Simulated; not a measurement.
# H_i (bond centre, by C) in SiC (P6_3mc): charge-transition levels and formation energies

Aim: at which Fermi levels does H_i (bond centre, by C) in SiC (P6_3mc) change its charge? The model is a cell of 108 host atoms with 1 H put in.

Calculated with an electronic-structure code; place-levels on r2SCAN runs: charge-transition levels and formation energies with image-charge correction and potential alignment at the atomic sites; PAW set soft_1.

The experiments to compare with:

For SiC, 6H (bulk crystal, literature), “Charge spill-out and work function of few-layer graphene on SiC(0001)” (2018, arxiv:1806.04908) quotes earlier work: band gap (indirect gap, experimental literature value) 3.03 eV [Literature value cited in passing in the theory part; temperature and measurement method …].

## (1) Set-up

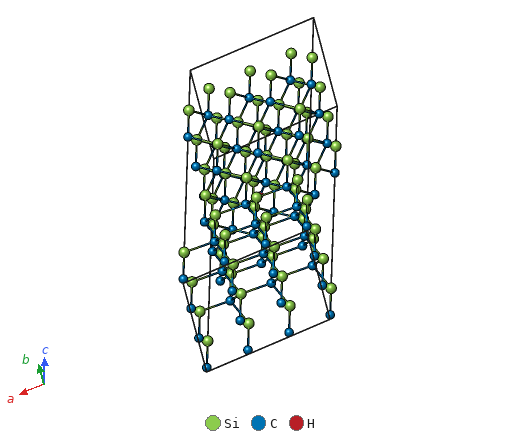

Start, viewed from a free direction; silicon green, carbon blue, hydrogen red. H lies hidden behind other atoms in this view. Some periodic images of atoms are drawn too.

The cell holds 109 atoms: 54 Si, 54 C and 1 H. Its edges and angles: a = 9.236 Å, b = 9.236 Å, c = 15.108 Å, α = 90.0°, β = 90.0°, γ = 120.0°. It derives from SiC (space group P6_3mc). Nearest the centre at fractional (0.611, 0.389, 0.521): H109 at 0.00 Å, C59 at 0.94 Å, Si89 at 0.94 Å, Si53 at 2.37 Å, Si101 at 2.37 Å, C47 at 2.37 Å, C95 at 2.37 Å, Si51 at 2.38 Å.

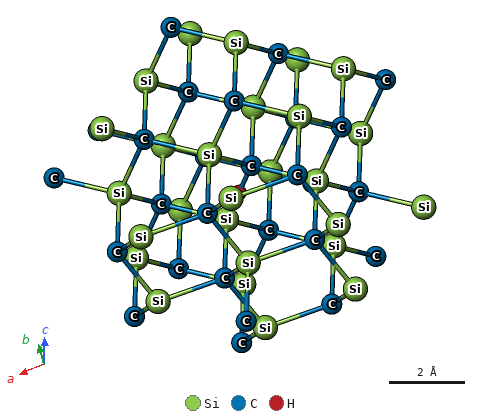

The atoms within 5 Å of the centre.

Known beforehand: the electronic dielectric constant, (7.09, 7.09, 7.35), and the static one, (10.43, 10.43, 10.95), computed on the host (DFPT, PBEsol, on the r2SCAN cell), and a cell off the functional's own equilibrium shifts the ionic part.

The cell's shortest repeat is 9.2 Å.

## (2) What was run first

A transition level is the Fermi level at which two charge states cost the same, so each charge needs its own total energy, at its own relaxed structure.

Each atom starts 0.05 Å or so off its site in a random direction: a symmetric start keeps its symmetry, and would miss off-centre moves and Jahn–Teller distortions. Forces are taken at one point at (¼, ¼, ¼). The cell holds 1 electron more than the neutral one, with a uniform background that keeps it neutral on the whole.

The sampling was tested on the host first: at the k-points planned (1x1x1 shifted 0.25 0.25 0.25) its energy lies -0.041 eV an atom from the dense-mesh value, a large miss, so this sampling is coarse for the host.

One state's input; the others differ in charge, spin, start and seed, and in occupations where the table says so.

File qm1.relax/input.yaml:

```yaml
crystal:
  lattice:
    - [9.23599493, 0.0, 0.0]
    - [-4.61799746, 7.99860624, 0.0]
    - [0.0, 0.0, 15.1078644]
  atoms:
    - { symbol: Si, position: [0.11111111, 0.22222222, 0.8329854] }
    - { symbol: Si, position: [0.22222222, 0.11111111, 0.3329854] }
[... 8 atom lines left out ...]
    - { symbol: C, position: [0.22222222, 0.11111111, 0.54152848] }
[... 17 atom lines left out ...]
    - { symbol: Si, position: [0.0, 0.66666667, 0.49972248] }
[... 9 atom lines left out ...]
    - { symbol: Si, position: [0.55555556, 0.11111111, 0.66650102] }
[... 1 atom line left out ...]
    - { symbol: Si, position: [0.33333333, 0.0, 0.49972248] }
[... 3 atom lines left out ...]
    - { symbol: C, position: [0.44444444, 0.22222222, 0.70799668] }
[... 1 atom line left out ...]
    - { symbol: C, position: [0.55555556, 0.11111111, 0.54152848] }
[... 2 atom lines left out ...]
    - { symbol: Si, position: [0.55555556, 0.44444444, 0.3329854] }
    - { symbol: Si, position: [0.55555556, 0.44444444, 0.66650102] }
[... 1 atom line left out ...]
    - { symbol: Si, position: [0.33333333, 0.33333333, 0.49972248] }
[... 2 atom lines left out ...]
    - { symbol: C, position: [0.33333333, 0.33333333, 0.37436694] }
[... 2 atom lines left out ...]
    - { symbol: C, position: [0.55555556, 0.44444444, 0.54152848] }
[... 27 atom lines left out ...]
    - { symbol: Si, position: [0.88888889, 0.44444444, 0.66650102] }
[... 1 atom line left out ...]
    - { symbol: Si, position: [0.66666667, 0.33333333, 0.49972248] }
[... 2 atom lines left out ...]
    - { symbol: C, position: [0.66666667, 0.33333333, 0.37436694] }
    - { symbol: C, position: [0.77777778, 0.55555556, 0.70799668] }
[... 1 atom line left out ...]
    - { symbol: C, position: [0.88888889, 0.44444444, 0.54152848] }
[... 5 atom lines left out ...]
    - { symbol: Si, position: [0.66666667, 0.66666667, 0.49972248] }
[... 2 atom lines left out ...]
    - { symbol: C, position: [0.66666667, 0.66666667, 0.37436694] }
[... 2 atom lines left out ...]
    - { symbol: C, position: [0.88888889, 0.77777778, 0.54152848] }
[... 1 atom line left out ...]
    - { symbol: H, position: [0.611111, 0.388889, 0.520626] }
  host:
    repeats: [3, 3, 1]
    atoms:
      - { symbol: Si, position: [0.33333333, 0.66666667, 0.8329854] }
      - { symbol: Si, position: [0.66666667, 0.33333333, 0.3329854] }
      # ... 10 more atoms of the perfect host
total_charge: -1
basis:
  ecutwfc: 500
  xc_grid: 2
hamiltonian:
  xc: r2scan
  pseudopotentials: { kind: paw, paw: { folder: soft_1 } }
kpoints:
  mp_grid: { grid: [1, 1, 1], shift: [0.25, 0.25, 0.25] }
scf:
  occupations: { method: fixed }
  max_iter: 80
output:
  forces: true
  charged_corrections:
    epsilon: [7.09, 7.09, 7.35]
    static_epsilon: [10.43, 10.43, 10.95]
    defect_position: [0.611111, 0.388889, 0.520626]
relax:
  f_tol: 0.02
  max_steps: 80
  random_displacement: { amplitude: 0.05, seed: 5577 }
checkpoint:
  write: "../qm1.relax.run"
  compress: false
  write_wavefunctions: true
  write_every: 100000
```

The run is started by

```
dft run input.yaml --threads 8 --pin off --max-ram 15073MiB --backend cpu --events-out ev --progress --plain --runs-dir out
```

The relaxed structure is kept and the sampling changed to a 2×2×2 shifted mesh.

The run of this state that the levels use, under r2SCAN:

File qm1.point/input.yaml:

```yaml
crystal:
  checkpoint: "../qm1.relax.run"
  host: checkpoint
total_charge: -1
basis:
  ecutwfc: 500
  xc_grid: 2
hamiltonian:
  xc: r2scan
  pseudopotentials: { kind: paw, paw: { folder: soft_1 } }
kpoints:
  mp_grid: { grid: [2, 2, 2], shift: [0.5, 0.5, 0.5] }
scf:
  occupations: { method: fermi_dirac, width: 0.01 }
  max_iter: 80
output:
  forces: true
  eigenvalues: true
  charged_corrections:
    epsilon: [7.09, 7.09, 7.35]
    static_epsilon: [10.43, 10.43, 10.95]
    defect_position: [0.611111, 0.388889, 0.520626]
  eigenstates: { localisation: true }
  populations: true
  band_densities: [{ bands: [v1, v1] }, { bands: [c1, c1] }]
  write_density: true
  write_potential: true
  volumetric_format: npy
checkpoint:
  read: "../qm1.relax.run"
  write: "../qm1.point.run"
  compress: false
  write_wavefunctions: false
  write_every: 100000
```

Relaxations under r2SCAN at one point at (¼, ¼, ¼); times on 8 threads of Arm Neoverse V1, shared host:

```tsv
charge	moment (μB)	occupations	outcome	steps	largest displacement against the far atoms (Å)	time
−1	0	fixed	converged	11	0.75	2.9 min
0	1	fixed	converged	10	0.65	6.1 min
+1	0	fixed	converged	25	1.45	5.4 min
−1	2	fixed	converged	11	0.65	6.7 min
```

Single points under r2SCAN at a 2×2×2 shifted mesh; times on 8 threads of Arm Neoverse V1, shared host:

```tsv
charge	moment (μB)	occupations	outcome	time
−1	0	fermi-dirac	converged	1.9 min
0	1	fermi-dirac	converged	4.6 min
+1	0	fermi-dirac	converged	1.9 min
−1	2	fermi-dirac	converged	4.9 min
```

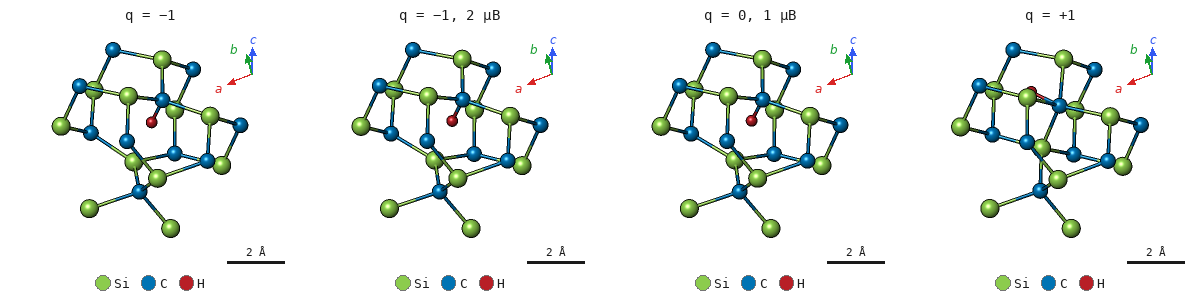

The structures near the centre after relaxation with r2SCAN, by charge.

Distances (Å) from H109 to the nearest atoms after relaxation with r2SCAN:

```tsv
charge	moment (μB)	1.	2.	3.	4.	5.	6.
−1	0	C 1.08	Si 1.81	Si 2.32	Si 2.38	Si 2.38	C 2.47
−1	2	C 1.08	Si 1.73	Si 2.28	Si 2.39	Si 2.41	C 2.45
0	1	C 1.08	Si 1.73	Si 2.28	Si 2.39	Si 2.40	C 2.46
+1	0	C 1.12	Si 1.79	Si 1.92	C 2.11	Si 2.22	C 2.22
```

## (3) Levels against the band edges, r2SCAN

A charged cell interacts with its images and the background, and its potential has another zero than the host's. place-levels removes the first by a point-charge model, screened by the static dielectric constant since the ions have relaxed around the charge, and the second by comparing potentials at atoms far from the defect.

The host is a run of the defect-free crystal in the same cutoffs, grids and k-points, so that basis and sampling errors cancel in part in the differences. The host is run in a cell of 12 atoms on a matching mesh. Its band edges are searched through the zone by a band path, so the gap is smaller than, or equal to, that on the mesh. Chemical potentials are energies per atom of H (H2 molecule), run with the same functional and cutoff.

File levels.point.yaml:

```yaml
host:
  run: host.point.run
states: [qm1.point.run, q0_M1.point.run, qp1.point.run, qm1_M2.point.run]
geometry_from:
  qm1.point.run: qm1.relax.run
  q0_M1.point.run: q0_M1.relax.run
  qp1.point.run: qp1.relax.run
  qm1_M2.point.run: qm1_M2.relax.run
  host.point.run: host.relax.run
chemical_potentials:
  H:
    energy: -15.945394
    dataset: "<sha256 of the dataset>"
epsilon: [7.09, 7.09, 7.35]
static_epsilon: [10.43, 10.43, 10.95]
vertical:
  - { from: qm1.point.run, to: qm1.point_neutral.run }
  - { from: qp1.point.run, to: qp1.point_neutral.run }
  - { from: qm1_M2.point.run, to: qm1_M2.point_neutral.run }
```

The run is started by

```
dft place-levels levels.point.yaml -- --threads 8 --pin off --max-ram 15073MiB
```

Numbers of over 12 decimals in the logs are rounded to 6 here.

The program printed:

```text
[... repeated set-up lines and file paths are left out, and long positions are rounded to six places ...]
(+1/0) 2.063 eV above the valence edge, 0.305 eV under the conduction edge
(0/-1) 2.469 eV above the valence edge, in the conduction band
formation energy of charge +1: +1.157 eV with the Fermi level at the valence edge
formation energy of charge 0: +3.220 eV with the Fermi level at the valence edge
formation energy of charge -1: +5.689 eV with the Fermi level at the valence edge
vertical -1 to 0: no energy, since no alignment is typed
  the change from vertical[0].from (qm1.point.run) to vertical[0].to (qm1.point_neutral.run): by its potential at epsilon [7.09, 7.09, 7.35] it stands at 0.744 0.256 0.521, with an rms radius of about 2.7 Å (1.6 1.6 1.4 Å across the planes of the cell's [...]
vertical +1 to 0: no energy, since no alignment is typed
  the change from vertical[1].from (qp1.point.run) to vertical[1].to (qp1.point_neutral.run): by its potential at epsilon [7.09, 7.09, 7.35] it stands at 0.594 0.430 0.591, with an rms radius of about 6.1 Å (3.3 3.6 3.7 Å across the planes of the cell's [...]
vertical -1 to 0: no energy, since no alignment is typed
  the change from vertical[2].from (qm1_M2.point.run) to vertical[2].to (qm1_M2.point_neutral.run): by its potential at epsilon [7.09, 7.09, 7.35] it is spread over the cell along a vector, with an rms radius of about 6.4 Å (3.9 3.9 3.3 Å across the planes of [...]
  edges by r2scan, gap 2.368 eV; the host is sampled to repeats of 18.47 Å
  the defect's cells are sampled to repeats of 18.47 Å, like sampling
  charge +1: -48156.1556 eV with its correction of +0.200 eV, at epsilon [10.43, 10.43, 10.95], aligned at sites: +0.0178 eV, mean over 69 atomic sites at or beyond 4.62 Å from the defect at [0.6111, 0.3889, 0.5206], with -0.000048 for the charge's moments [...]
  charge 0: +0.000 eV for its dipole among its images, +0.001 omitted
  charge -1: -48132.7549 eV with its correction of +0.106 eV, at epsilon [10.43, 10.43, 10.95], aligned at sites: +0.0604 eV, mean over 69 atomic sites at or beyond 4.62 Å from the defect at [0.6111, 0.3889, 0.5206], with +0.035516 for the charge's moments [...]
  charge -1: states[3] (qm1_M2.point.run) stands 0.313 eV higher, with a moment of 2.00 μB against 0.00
  states[3] (qm1_M2.point.run): levels filled in part (TS 0.003 eV): its energy is of no whole electron's
  of states[2] (qp1.point.run): it parts from the run at its places by a charge that spreads by about 3.6 Å along one vector (1.4 Å or more is wide), by its potential at epsilon [7.09, 7.09, 7.35], taken for that of held ions (one typed too small widens it), [...]
  of states[1] (q0_M1.point.run): stability_check_not_made
  of states[0] (qm1.point.run): it parts from the run at its places by a charge that spreads by about 1.6 Å along one vector (1.4 Å or more is wide), by its potential at epsilon [7.09, 7.09, 7.35], taken for that of held ions (one typed too small widens it), [...]
  of states[3] (qm1_M2.point.run): it parts from the run at its places by a charge that spreads by about 3.9 Å along one vector (1.4 Å or more is wide), by its potential at epsilon [7.09, 7.09, 7.35], taken for that of held ions (one typed too small widens [...]
  of vertical[0].from (qm1.point.run): it parts from the run at its places by a charge that spreads by about 1.6 Å along one vector (1.4 Å or more is wide), by its potential at epsilon [7.09, 7.09, 7.35], taken for that of held ions (one typed too small [...]
  of vertical[0].to (qm1.point_neutral.run): stability_check_not_made
  of vertical[1].from (qp1.point.run): it parts from the run at its places by a charge that spreads by about 3.6 Å along one vector (1.4 Å or more is wide), by its potential at epsilon [7.09, 7.09, 7.35], taken for that of held ions (one typed too small [...]
  vertical[1].to (qp1.point_neutral.run): levels filled in part (TS 0.004 eV): its energy is of no whole electron's
  of vertical[1].to (qp1.point_neutral.run): its moments are held at its close (magnetization.spin_locking), by a field of 0.062 eV a Bohr magneton, and its energy and levels are of the state that this holds: a run that lets them go can end lower; [...]
  vertical[2].from (qm1_M2.point.run): levels filled in part (TS 0.003 eV): its energy is of no whole electron's
  of vertical[2].from (qm1_M2.point.run): its moments are held at its close (magnetization.spin_locking), by a field of 0.150 eV a Bohr magneton, and its energy and levels are of the state that this holds: a run that lets them go can end lower; [...]
  of vertical[2].to (qm1_M2.point_neutral.run): stability_check_not_made
```

The job ended after 0.66 s (8 threads of Arm Neoverse V1, shared host).

Levels between the charges placed, in eV above the valence top:

```tsv
	gap (eV)	(+1/0)	(0/−1)
r2SCAN	2.37	2.06	2.47
```

Corrections by state:

```tsv
charge	moment (μB)	image terms and alignment (eV)	band filling (eV)	ε used	over the lowest of its charge, as the program ranks them, band filling apart (eV)
+1	0.0	0.200	-	principal values (10.43, 10.43, 10.95)	0.000
0	1.0	0.000	-	-	0.000
−1	0.0	0.106	-	principal values (10.43, 10.43, 10.95)	0.000
−1	2.0	0.054	-	principal values (10.43, 10.43, 10.95)	0.313
```

The charged structures listed were also run neutral, and place-levels reads from each pair, by the potential or the spins, how wide the charge is by which they differ; that can be the carrier of either run.

```tsv
charge	rms radius (Å)	spread where it is widest against the cell (Å)	wide from (Å)	reading
+1	6.1	3.56	1.39	wide
−1	2.7	1.64	1.39	wide
```

The neutral runs of these pairs need not share the spin of the lowest neutral state, and very wide values only mean spread over the cell.

From the program's caveats on the states, each cut to its opening words:

- charge +1: it parts from the run at its places by a charge that spreads by about 3.6 Å along one vector (1.4 Å or more is wide), by its potential at epsilon [7.09, 7.09, [...]
- charge 0 (1 μB), −1 (2 μB): flagged: stability check not made
- charge −1: it parts from the run at its places by a charge that spreads by about 1.6 Å along one vector (1.4 Å or more is wide), by its potential at epsilon [7.09, 7.09, [...]
- charge −1 (2 μB): it parts from the run at its places by a charge that spreads by about 3.9 Å along one vector (1.4 Å or more is wide), by its potential at epsilon [7.09, 7.09, [...]
- charge −1 (2 μB): its alignment with the host at atomic sites is doubtful: the mean over the far sites moves by -0.1033 eV from their farther parts to their nearer, more than [...]
- charge −1 (2 μB): its moments are held at its close (magnetization.spin_locking), by a field of 0.150 eV a Bohr magneton, and its energy and levels are of the state that this [...]

The host's formation energy from the elements is -0.356 eV per atom; it sets how far the chemical potentials can move.

Limit set by the element alone; other compounds of these elements are not counted. Chemical potentials from the elements' reference states: C 0.00 eV, Si -0.71 eV, H 0.00 eV. Formation energies (C-rich), with the Fermi level at the valence top and at the conduction bottom (gap 2.37 eV):

```tsv
charge	at valence top (eV)	at conduction bottom (eV)	correction included (eV)
+1	1.16	3.53	0.20
0	3.22	3.22	0.00
−1	5.69	3.32	0.11
```

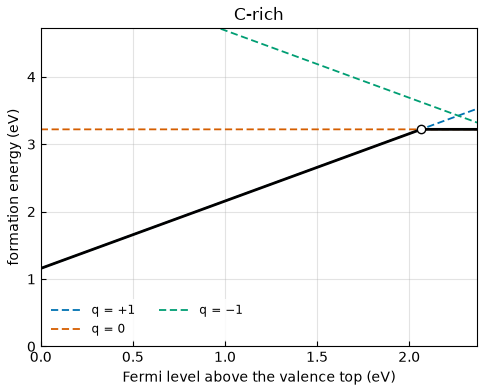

Formation energy against Fermi level; the thick line follows the lowest charge state and circles mark the transition levels.

Limit set by the element alone; other compounds of these elements are not counted. Chemical potentials from the elements' reference states: Si 0.00 eV, C -0.71 eV, H 0.00 eV. Formation energy by charge state (Si-rich; gap 2.37 eV):

```tsv
charge	at valence top (eV)	at conduction bottom (eV)	correction included (eV)
+1	1.16	3.53	0.20
0	3.22	3.22	0.00
−1	5.69	3.32	0.11
```

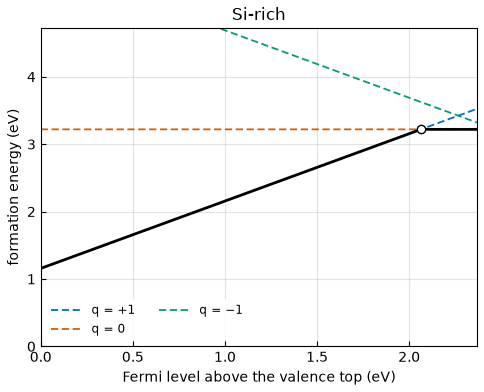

Formation energy against Fermi level; the thick line follows the lowest charge state and circles mark the transition levels.

The charge transition levels (eV, zero at the valence-band top of the host):

```tsv
	conduction bottom	valence top
H_i (bond centre, by C)	2.37	0.00
```

```tsv
	level	energy (eV)
H_i (bond centre, by C)	(+1/0)	2.06
H_i (bond centre, by C)	(0/−1)	2.47
```

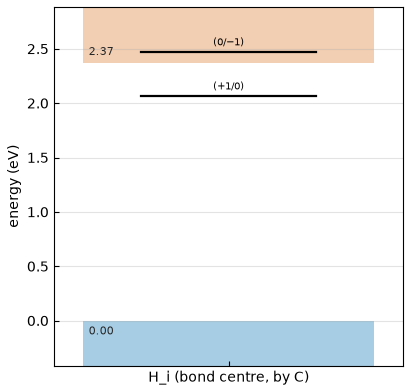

Charge transition levels. Shaded: valence and conduction bands.

## (4) The same at the relaxations' own k-points

The relaxations' own energies give the levels at their sampling, for comparison.

File levels.relax_mesh.yaml:

```yaml
host:
  run: host.relax.run
states: [qm1.relax.run, q0_M1.relax.run, qp1.relax.run, qm1_M2.relax.run]
chemical_potentials:
  H:
    energy: -15.945394
    dataset: "<sha256 of the dataset>"
```

The run is started by

```
dft place-levels levels.relax_mesh.yaml -- --threads 8 --pin off --max-ram 15073MiB
```

The program printed:

```text
(+1/0) 2.155 eV above the valence edge, 0.223 eV under the conduction edge
(0/-1) 2.518 eV above the valence edge, in the conduction band
formation energy of charge +1: +1.147 eV with the Fermi level at the valence edge
formation energy of charge 0: +3.302 eV with the Fermi level at the valence edge
formation energy of charge -1: +5.820 eV with the Fermi level at the valence edge
  edges by r2scan, gap 2.378 eV; the host is sampled to repeats of 16.00 Å
[... the lines on each state left out ...]
```

Run time: 0.2 s. Hardware: 8 threads.

Levels between neighbouring charges, in eV above the valence top:

```tsv
	gap (eV)	(+1/0)	(0/−1)
one point at (¼, ¼, ¼)	2.38	2.15	2.52
a 2×2×2 shifted mesh	2.37	2.06	2.47
```

Going from one point at (¼, ¼, ¼) to a 2×2×2 shifted mesh moves the levels that carry no band-filling term by up to 0.09 eV and formation energies against the elements by up to 0.13 eV.

## (5) What came out

| Item | Value |
| --- | --- |
| gap of the host | 2.37 eV (r2SCAN) |
| level (plus 1/0) | 2.06 eV above the valence top |
| level (0/minus 1) | 2.47 eV above the valence top, past the conduction bottom |
| lowest of the charges placed, just above the valence top (0.02 eV) | +1 |
| lowest of the charges placed, just below the conduction bottom (0.02 eV) | 0 |
| lowest formation energy at mid-gap of the charges run, C-rich | 2.34 eV |
| lowest formation energy at mid-gap of the charges run, Si-rich | 2.34 eV |

Of the charges placed (−1, 0 and +1), the lowest changes at 2.06 eV (+1/0) above the valence top, in a gap of 2.37 eV. (0/−1) lies 0.10 eV from a band edge, less than the doubt on such levels. Charges above +1 were not placed, so these runs say nothing of levels that involve them. States placed: +1 at 0 μB; 0 at 1 μB; −1 at 0 μB and 2 μB. Other spin states or structures, where not listed, weren't placed. At charge +1 the atom put in ends up to 1.4 Å from its starting place, so the name tells the start alone and the levels can join different sites. H is taken at its element; compounds, which aren't counted here, bound the chemical potentials and would shift these formation energies. Going from one point at (¼, ¼, ¼) to a 2×2×2 shifted mesh moves the levels that carry no band-filling term by up to 0.09 eV and formation energies against the elements by up to 0.13 eV. The program doubts the alignment of potentials for at least one state, a sign that the cell is small. Limits: r2SCAN makes the gap too small and tends to spread out bound carriers; force components of up to 0.26 eV/Å remain in a run at the final settings.

Calculation against experiment:

| quantity | measured | r2SCAN |
| --- | --- | --- |
| band gap (least gap of the host) (eV) | 3.03 | 2.37 (-0.66 eV) |

Measured values from arxiv:1806.04908 (2018).

How well it matches: The band gap is off by -0.66 eV: a clear miss. Local and semilocal functionals usually give gaps below the measured ones. Zero-point and thermal motion shift the measured gap.

[Logs are printed without paths, hosts, clocks, repeated set-up lines and the standing remarks that a program may print on its own settings, such as how far it seeks lower states.]

[Hosts, paths, dates, database ids (printed as entryN), source tags and the programs' standing remarks are cut or masked in the printed files.]

[Where a table of states has a column of steps, it counts the stored structures, which are thinned; the runs took as many ionic steps or more.]

[A defect's name tells the site on which it was built; relaxed atoms can leave that site.]

[For some hosts the program warned that the k-mesh of the response run may be too coarse for force constants and the static dielectric constant; such warnings are not shown here.]
